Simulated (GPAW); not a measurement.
# Mo on a W site in BW: the Mo L₃ absorption edge, part 2 of 3

What would an atomic-resolution core-loss or X-ray measurement see at and around this defect? System: Mo on a W site in BW.

GPAW 26.7.0; X-ray absorption from dipole matrix elements to empty bands, plane-wave PAW LDA.

So far. Step 3 (The field without a hole): The mesh shows no gap, so the system is treated as a metal and the core electron is put at the Fermi level (neutral cell).

**5. Spectrum with XCH, Mo atom 1**

The holes are 7.0 Å apart. In GPAW the data set carries the hole's charge, so charge=0 means a charged cell and charge=-1 a neutral one. The excited electron is kept in the cell, where it fills the lowest empty states and screens the hole. After the field has converged, empty bands are computed with the density fixed and the dipole matrix elements are summed.

The absorber has 4 B at 2.32 Å, 2 B at 2.35 Å and 1 B at 2.50 Å (7-fold; the defect atom itself).

Contents of xas.py:

```python
import numpy as np
from ase import Atoms
from ase.parallel import parprint, paropen
from gpaw import GPAW, PW, FermiDirac, Mixer, MixerDif, setup_paths
from gpaw.test import gen
setup_paths.insert(0, '.')
gen('Mo', name='fch2p', xcname='LDA', corehole=(2, 1, 1), write_xml=True)
from gpaw.mpi import world
world.barrier()

atoms = Atoms('MoW13B14',
    cell=[[-6.32362424, 0, 3.0951265],
     [-4.74271818, 4.24111568, -3.0951265],
     [-4.74271818, -4.24111568, -3.0951265]],
    scaled_positions=[[0.9642857, 0.2131297, 0.501156],
     [0.2496114, 0.3551176, 0.6449013],
     [0.5362498, 0.4975054, 0.7872849],
     [0.1069116, 0.7838168, 0.0735344],
     [0.8216598, 0.6407514, 0.9304689],
     [0.3923216, 0.9270008, 0.2167803],
     [0.67896, 0.0693845, 0.3591682],
     [0.1786217, 0.3589353, 0.0696193],
     [0.4642857, 0.5018492, 0.2124365],
     [0.7499497, 0.6446664, 0.3553504],
     [0.3219552, 0.9300673, 0.6410087],
     [0.035586, 0.7872989, 0.4979505],
     [0.6066162, 0.073277, 0.7842184],
     [0.8929854, 0.2163352, 0.9269868],
     [0.9642857, 0.9181025, 0.7961832],
     [0.2500299, 0.0612459, 0.9386394],
     [0.535714, 0.2041315, 0.0817232],
     [0.1069847, 0.4897891, 0.3675423],
     [0.8215867, 0.3467434, 0.2244966],
     [0.3928574, 0.6325625, 0.5101542],
     [0.6785415, 0.7756463, 0.6530398],
     [0.1784335, 0.6532131, 0.7755236],
     [0.4642857, 0.7960246, 0.9182612],
     [0.7501379, 0.9387621, 0.0610727],
     [0.3215967, 0.2245057, 0.3466306],
     [0.035733, 0.0818879, 0.2037087],
     [0.6069748, 0.3676551, 0.48978],
     [0.8928384, 0.510577, 0.6323979]],
    pbc=True)
atoms.calc = calc = GPAW(legacy_gpaw=True, mode=PW(400), xc='LDA', setups={0: 'fch2p'},
    kpts={'size': (4, 4, 4), 'gamma': True}, occupations=FermiDirac(0.1),
    charge=-1, mixer=Mixer(0.1, 5, 50), maxiter=150,
    convergence={'density': 0.0001}, txt='scf.txt')
energy = atoms.get_potential_energy() + calc.get_reference_energy()
ef = calc.get_fermi_level()
out = dict(energy=energy, fermi=ef, forces=atoms.get_forces().tolist())
parprint(f'all-electron energy {energy:.4f} eV, Fermi level {ef:.4f} eV')
ev = np.array([[calc.get_eigenvalues(k, s) for k in range(len(calc.get_ibz_k_points()))] for s in range(calc.get_number_of_spins())])
out['homo'], out['lumo'], out['counts'] = ev[ev < ef].max(), ev[ev > ef].min(), sorted(set((ev < ef).sum((0, 2)).tolist()))
out['filled'] = (ev[:, 0] < ef).sum(1).tolist()

from ase.units import Ha
from gpaw.xas import dipole_matrix_elements
nb = int(calc.get_number_of_electrons() / 2) + 207
top, nb = nb, nb + 8 + nb // 12
nscf = calc.fixed_density(kpts={'size': (5, 5, 5), 'gamma': True}, nbands=nb,
    convergence={'bands': top, 'eigenstates': 1e-5}, maxiter=60, txt='nscf.txt')
cell = atoms.cell.array
ops = [cell.T @ U.T @ np.linalg.inv(cell.T) for U in nscf.wfs.kd.symmetry.op_scc]
E = np.arange(-6, 28, 0.1)
fwhm = np.interp(E, [4, 25], [1.78, 3.5])
Y, X, zero, highest = 0, 0, 1e9, 1e9
for spin in range(nscf.get_number_of_spins()):
    wfs = nscf.wfs
    A = dipole_matrix_elements(wfs.setups[0])
    eps = np.zeros((wfs.kd.nibzkpts, nb))
    d = np.zeros((3, A.shape[1], wfs.kd.nibzkpts, nb), complex)
    for kpt in wfs.kpt_u:
        if kpt.s == spin and 0 in kpt.P_ani:
            eps[kpt.k] = kpt.eps_n * Ha
            d[:, :, kpt.k] = (kpt.weight * wfs.nspins / 2) ** 0.5 * np.inner(A, kpt.P_ani[0])
    world.sum(eps)
    world.sum(d)
    T = np.einsum('amkn,bmkn->abkn', d, d.conj()).real
    T = sum(np.einsum('ai,ijkn,bj->abkn', R, T, R) for R in ops) / len(ops)
    empty = eps > ef
    zero, highest = min(zero, eps[empty].min()), min(highest, eps[:, top - 1].min())
    lines = [(eps, T, empty)] if spin == 0 else lines + [(eps, T, empty)]
for eps, T, empty in lines:
    f = np.einsum('aakn->akn', T).reshape(3, -1)
    x = eps.ravel() - zero
    w = np.interp(x, E, fwhm) / 2.35482
    g = np.exp(-0.5 * ((E[:, None] - x) / w) ** 2) / (w * (2 * np.pi) ** 0.5)
    Y = Y + (f * empty.ravel()) @ g.T
    X = X + (f * ~empty.ravel()) @ g.T
out.update(E=E.round(2).tolist(), xas=Y.tolist(), xes=X.tolist(), zero=zero, valid=highest - zero, nk=len(eps), nb=nb)
for i in range(0, len(E), 10):
    parprint(f'{E[i]:7.2f}', *(f'{v:10.3e}' for v in Y[:, i]))
import json
with paropen('out.json', 'w') as f:
    json.dump(out, f)
```

Started as:

```bash
OMP_NUM_THREADS=1 mpirun -n 4 gpaw python xas.py
```

Numbers of over 12 decimals in the logs are rounded to 6 here.

The log of the run:

```text
Input parameters:
  charge: -1
  convergence: {density: 0.0001}
  kpts: {gamma: True,
         size: (4, 4, 4)}
  maxiter: 150
  mixer: {backend: pulay,
          beta: 0.1,
          method: separate,
          nmaxold: 5,
          weight: 50}
  mode: {ecut: 400.0,
         name: pw}
  occupations: {fixmagmom: False,
                name: fermi-dirac,
                width: 0.1}
  setups: {0: fch2p}

Initialize ...

[... PAW data sets ...]

Reference energy: -5817451.865854  # eV

Spin-paired calculation

[... convergence settings ...]
Symmetries present (total): 1
  [... symmetry matrices ...]

64 k-points: 4 x 4 x 4 Monkhorst-Pack grid + [1/8,1/8,1/8]
36 k-points in the irreducible part of the Brillouin zone
       k-points in crystal coordinates                weights
   0:     0.00000000    0.00000000    0.00000000          1/64
   1:     0.00000000    0.00000000    0.25000000          2/64
   2:     0.00000000    0.00000000    0.50000000          1/64
   3:     0.00000000    0.25000000   -0.25000000          2/64
   4:     0.00000000    0.25000000    0.00000000          2/64
   5:     0.00000000    0.25000000    0.25000000          2/64
   6:     0.00000000    0.25000000    0.50000000          2/64
   7:     0.00000000    0.50000000    0.00000000          1/64
   8:     0.00000000    0.50000000    0.25000000          2/64
   9:     0.00000000    0.50000000    0.50000000          1/64
          ...
  35:     0.50000000    0.50000000    0.50000000          1/64

Wave functions: Plane wave expansion
  Cutoff energy: 400.000 eV
  Number of coefficients (min, max): 5218, 5299
  Pulay-stress correction: 0.000000 eV/Ang^3 (de/decut=0.000000)
  Using FFTW library
  Wavefunction extrapolation:
    Improved wavefunction reuse through dual PAW basis

Occupation numbers: Fermi-Dirac:
  width: 0.1000  # eV

Eigensolver
   Davidson(niter=2)

Densities:
  Coarse grid: 35*35*35 grid
  Fine grid: 70*70*70 grid
  Total Charge: 0.000000

Density mixing:
  Method: separate
  Backend: pulay
  Linear mixing parameter: 0.1
  old densities: 5
  Width of damping distribution: 1.1
  Damping of long wavelength oscillations: 50

[... Hamiltonian set-up ...]
Number of atoms: 28
Number of atomic orbitals: 238
Number of bands in calculation: 148
Number of valence electrons: 239
Bands to converge: occupied

... initialized

Initializing position-dependent things.

Density initialized from atomic densities
Creating initial wave functions:
  148 bands from LCAO basis set

                       B B       B
                    MoW     W W      W
                 B       B W    B  W    B

          B    W  B    W B       B
             W      W W     W W
                 B       B B

Atomic positions and initial magnetic moments

Positions:
   0 Mo    -9.485436   -1.221553    0.773782    ( 0.0000,  0.0000,  0.0000)
   1 W     -6.321257   -1.229006   -2.322606    ( 0.0000,  0.0000,  0.0000)
   2 W     -9.484441   -1.228988   -2.316828    ( 0.0000,  0.0000,  0.0000)
   3 W     -4.742244    3.012390   -2.322705    ( 0.0000,  0.0000,  0.0000)
   4 W    -12.647723   -1.228725   -2.319985    ( 0.0000,  0.0000,  0.0000)
   5 W     -7.905526    3.012127   -2.325862    ( 0.0000,  0.0000,  0.0000)
   6 W     -6.325993   -1.229006    0.775042    ( 0.0000,  0.0000,  0.0000)
[...]
25 B     -1.580466   -0.516656   -0.773359    ( 0.0000,  0.0000,  0.0000)
  26 B     -7.904854   -0.517946   -0.775206    ( 0.0000,  0.0000,  0.0000)
  27 B    -11.066782   -0.516657   -0.774204    ( 0.0000,  0.0000,  0.0000)

Unit cell:
           periodic     x           y           z      points  spacing
  1. axis:    yes   -6.323624    0.000000    3.095127    35     0.1728
  2. axis:    yes   -4.742718    4.241116   -3.095127    35     0.1827
  3. axis:    yes   -4.742718   -4.241116   -3.095127    35     0.1827

  Lengths:   7.040457   7.075327   7.075327
  Angles:   73.657213  65.810534  65.810534

Effective grid spacing dv^(1/3) = 0.1892

iter:   1  -322.098551
iter:   2  -309.797957   -0.67  -1.08
iter:   3  -304.991597   -0.89  -1.24
iter:   4  -302.928388   -0.72  -1.39
iter:   5  -302.957785   -1.88  -1.68
iter:   6  -303.235522   -1.97  -1.78
iter:   7  -303.066637   -1.78  -1.98
iter:   8  -303.040197   -3.11  -2.43
iter:   9  -303.079054c  -2.42  -2.66
iter:  10  -303.031114c  -3.19  -2.46
iter:  11  -303.029182c  -3.45  -2.90
iter:  12  -303.028920c  -4.44  -3.22
iter:  13  -303.028097c  -4.55  -3.26
iter:  14  -303.028050c  -5.73  -3.76
iter:  15  -303.028033c  -6.17  -3.93
iter:  16  -303.028022c  -6.62  -4.07c
iter:  17  -303.028020c  -7.03  -4.23c
iter:  18  -303.028024c  -7.72c -4.35c

Converged after 18 iterations.

Dipole moment: (-0.236088, 0.222897, -0.175217) |e|*Ang

Energy contributions relative to reference atoms: (reference = -5817451.865854)

Kinetic:       +167.818774
Potential:     -169.028819
External:        +0.000000
XC:            -299.941744
Entropy (-ST):   -0.406481
Local:           -1.672995
SIC:             +0.000000
--------------------------
Free energy:   -303.231265
Extrapolated:  -303.028024

Showing only first 2 kpts
 Kpt  Band  Eigenvalues  Occupancy
  0   117     14.74717    1.53307
  0   118     14.93571    0.66519
  0   119     15.07167    0.22688
  0   120     15.18660    0.07793

  1   117     14.62565    1.83428
  1   118     14.75399    1.50822
  1   119     14.84136    1.12287
[...]
Fermi level: 14.86606

No gap
No difference between direct/indirect transitions

Forces in eV/Ang:
  0 Mo   -0.00000    0.62066    0.00000
  1 W    -0.01440    0.03639   -0.05295
  2 W     0.04137    0.02689    0.15421
  3 W    -0.00650    0.06781    0.02309
  4 W     0.00650    0.06780   -0.02309
  5 W    -0.04138    0.02689   -0.15422
  6 W     0.01441    0.03639    0.05296
[...]
25 B    -0.04226    0.05102   -0.01222
 26 B    -0.05322    0.01584   -0.00084
 27 B     0.04227    0.05103    0.01222
Scalar-relativistic atomic LDA calculation for Mo (Molybdenum, Z=42)
Core hole in 2p state (2p occupation: 5.0)
750 radial gridpoints.
|------------------------------------------------|
|------------------------------------------------|
[... the atom generator's iteration count ...]

Energy contributions:
-------------------------
Kinetic:    +4069.939511
XC:          -114.986786
Potential:  -7904.251192
-------------------------
Total:      -3949.298467

state      eigenvalue         ekin         rmax
-----------------------------------------------
1s^2.0 :  -732.879458   922.442030        0.023
2s^2.0 :  -106.290244   189.651213        0.129
2p^5.0 :   -95.939490   182.814278        0.103
3s^2.0 :   -18.826083    51.152366        0.379
3p^6.0 :   -15.320829    47.719753        0.370
3d^10.0:    -9.563838    43.120998        0.311
4s^2.0 :    -2.902441    12.067156        0.960
4p^6.0 :    -1.920775     9.911429        1.029
4d^5.0 :    -0.535218     5.316639        1.263
5s^1.0 :    -0.422161     1.662325        2.644
5p^0.0 :    -0.258040     1.062298        3.253
-----------------------------------------------
(units: Bohr and Hartree)

Generating PAW setup
Kinetic energy of the core from tauc = 4036.610472
Cutoffs:
rc(s)=2.340
rc(p)=2.450
rc(d)=2.450
rc(vbar)=2.340
rc(comp)=2.270
rc(nct)=2.450

Kinetic energy of the core states: 3958.091103
Charge: 1.0
Core electrons: 27.0
Valence electrons: 14.0
Pseudo-core charge: 0.000160
Shape function alpha=1.941
Pseudo-electron charge 6.140063
state    eigenvalue         norm
--------------------------------
4s(2) :    -2.902441     0.422814
5s(1) :    -0.422161     0.980556
4p(6) :    -1.920775     0.275464
5p(0) :    -0.258040     0.974464
4d(5) :    -0.535218     0.532187
*d    :     0.464782
--------------------------------

Diagonalizing with gridspacing h=0.050

state   all-electron     PAW
-------------------------------
4s:      -2.902441    -2.903099
4p:      -1.920775    -1.922004
4d:      -0.535218    -0.537058
*f:                   -0.026104
-------------------------------
all-electron energy -5817754.8939 eV, Fermi level 14.8661 eV
[...]
25.00  6.260e-06  8.352e-06  7.528e-06
  26.00  6.033e-06  8.251e-06  7.099e-06
  27.00  6.180e-06  8.165e-06  6.809e-06
```

Run time: 28 min. Hardware: 4 MPI ranks of Arm Neoverse V2, shared host; peak memory 1.5 GiB; 1.9 h of CPU time.

The Mo L₃ spectrum, Mo atom 1, excited-electron core hole (neutral cell) (energy from the lowest empty level; intensity scaled to a mean of 1 over the first 20 eV):

```csv
E (eV),isotropic,ε ∥ x,ε ∥ y,ε ∥ z
-2.0,0.02,0.02,0.02,0.01
-0.5,1.00,1.07,0.99,0.93
1.0,3.40,3.59,3.26,3.36
2.5,2.11,1.92,2.17,2.25
4.0,1.42,1.60,1.37,1.28
5.5,1.31,1.44,1.27,1.22
7.0,0.91,0.85,0.84,1.03
8.5,0.64,0.58,0.64,0.71
10.0,0.56,0.54,0.60,0.53
11.5,0.52,0.51,0.59,0.47
13.0,0.46,0.45,0.51,0.43
14.5,0.43,0.41,0.45,0.42
16.0,0.43,0.43,0.41,0.45
17.5,0.42,0.45,0.36,0.47
19.0,0.44,0.48,0.37,0.46
20.5,0.49,0.53,0.46,0.50
22.0,0.57,0.57,0.56,0.58
23.5,0.57,0.51,0.60,0.59
25.0,0.53,0.45,0.60,0.54
26.5,0.50,0.43,0.58,0.49
```

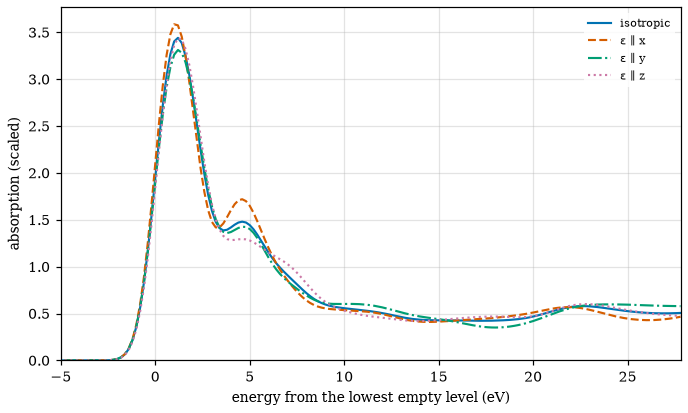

The Mo L₃ edge, Mo atom 1, excited-electron core hole (neutral cell): main maxima at 1.2, 4.6 and 22.6 eV.

Main maxima below 27 eV (height): 1.2 eV (3.44), 4.6 eV (1.48) and 22.6 eV (0.58). At an L edge the dipole rule selects empty d (and weakly s) states on the absorber, and the strong line at the onset measures the empty part of its d band.

The energy difference (zero at 2546 eV) isn't read as a photon energy: for so heavy an absorber the terms left out (core spin–orbit splitting, the hole's spin, the functional's error) amount to tens of eV or more.

**6. Reference energy of the cell**

The absorbing element, whose data set is made anew, changes for the next run, so it gets a reference energy of its own.

Contents of scf.py:

```python
import numpy as np
from ase import Atoms
from ase.parallel import parprint, paropen
from gpaw import GPAW, PW, FermiDirac, Mixer, MixerDif, setup_paths
from gpaw.test import gen
setup_paths.insert(0, '.')
gen('B', name='nch1s', xcname='LDA', corehole=(1, 0, 0), write_xml=True)
from gpaw.mpi import world
world.barrier()

atoms = Atoms('MoW13B14',
    cell=[[-6.32362424, 0, 3.0951265],
     [-4.74271818, 4.24111568, -3.0951265],
     [-4.74271818, -4.24111568, -3.0951265]],
    scaled_positions=[[0.9642857, 0.2131297, 0.501156],
     [0.2496114, 0.3551176, 0.6449013],
     [0.5362498, 0.4975054, 0.7872849],
     [0.1069116, 0.7838168, 0.0735344],
     [0.8216598, 0.6407514, 0.9304689],
     [0.3923216, 0.9270008, 0.2167803],
     [0.67896, 0.0693845, 0.3591682],
     [0.1786217, 0.3589353, 0.0696193],
     [0.4642857, 0.5018492, 0.2124365],
     [0.7499497, 0.6446664, 0.3553504],
     [0.3219552, 0.9300673, 0.6410087],
     [0.035586, 0.7872989, 0.4979505],
     [0.6066162, 0.073277, 0.7842184],
     [0.8929854, 0.2163352, 0.9269868],
     [0.9642857, 0.9181025, 0.7961832],
     [0.2500299, 0.0612459, 0.9386394],
     [0.535714, 0.2041315, 0.0817232],
     [0.1069847, 0.4897891, 0.3675423],
     [0.8215867, 0.3467434, 0.2244966],
     [0.3928574, 0.6325625, 0.5101542],
     [0.6785415, 0.7756463, 0.6530398],
     [0.1784335, 0.6532131, 0.7755236],
     [0.4642857, 0.7960246, 0.9182612],
     [0.7501379, 0.9387621, 0.0610727],
     [0.3215967, 0.2245057, 0.3466306],
     [0.035733, 0.0818879, 0.2037087],
     [0.6069748, 0.3676551, 0.48978],
     [0.8928384, 0.510577, 0.6323979]],
    pbc=True)
atoms.calc = calc = GPAW(legacy_gpaw=True, mode=PW(400), xc='LDA', setups={25: 'nch1s'},
    kpts={'size': (4, 4, 4), 'gamma': True}, occupations=FermiDirac(0.1),
    charge=0, mixer=Mixer(0.1, 5, 50), maxiter=150,
    convergence={'density': 0.0001}, txt='scf.txt')
energy = atoms.get_potential_energy() + calc.get_reference_energy()
ef = calc.get_fermi_level()
out = dict(energy=energy, fermi=ef, forces=atoms.get_forces().tolist())
parprint(f'all-electron energy {energy:.4f} eV, Fermi level {ef:.4f} eV')
ev = np.array([[calc.get_eigenvalues(k, s) for k in range(len(calc.get_ibz_k_points()))] for s in range(calc.get_number_of_spins())])
out['homo'], out['lumo'], out['counts'] = ev[ev < ef].max(), ev[ev > ef].min(), sorted(set((ev < ef).sum((0, 2)).tolist()))
out['filled'] = (ev[:, 0] < ef).sum(1).tolist()
import json
with paropen('out.json', 'w') as f:
    json.dump(out, f)
```

Started as:

```bash
OMP_NUM_THREADS=1 mpirun -n 4 gpaw python scf.py
```

The log of the run:

```text
Input parameters:
  convergence: {density: 0.0001}
  kpts: {gamma: True,
         size: (4, 4, 4)}
  maxiter: 150
  mixer: {backend: pulay,
          beta: 0.1,
          method: separate,
          nmaxold: 5,
          weight: 50}
  mode: {ecut: 400.0,
         name: pw}
  occupations: {fixmagmom: False,
                name: fermi-dirac,
                width: 0.1}
  setups: {25: nch1s}

Initialize ...

[...]
2s(2) :    -0.344821     1.005361
*s    :     0.655179
2p(1) :    -0.136481     0.982498
*p    :     0.863519
*d    :     0.000000
--------------------------------

Diagonalizing with gridspacing h=0.050

state   all-electron     PAW
-------------------------------
2s:      -0.344821    -0.345234
2p:      -0.136481    -0.136840
*d:                    0.041809
*f:                    0.072211
-------------------------------
all-electron energy -5820300.5350 eV, Fermi level 14.9367 eV
[key lines of the parts left out:]
Converged after 20 iterations.
Dipole moment: (-0.402276, 0.108048, 0.033467) |e|*Ang
Free energy:   -294.946086
Fermi level: 14.93672
```

Wall time 6.4 min (4 MPI ranks); peak memory 0.63 GiB; 26 min of CPU time.

Reference energy: -5820300.535 eV with the cores included.

[end of part 2 of 3]

[Banner, clock and machine lines of the logs are left out without a mark of their own.]

[Logs are printed without paths, hosts, clocks, repeated set-up lines and the standing remarks that a program may print on its own settings, such as how far it seeks lower states.]

[Hosts, paths, dates, database ids (printed as entryN), source tags and the programs' standing remarks are cut or masked in the printed files.]

[Lists of maxima count a maximum above −3 eV only where it reaches 4 % of the highest in the window and stands out from its surroundings by 2 % of it (1.5 % where it reaches 55 %); shoulders and weaker maxima are passed over, and of the rest the first, up to two pre-edge ones and the few strongest are named.]
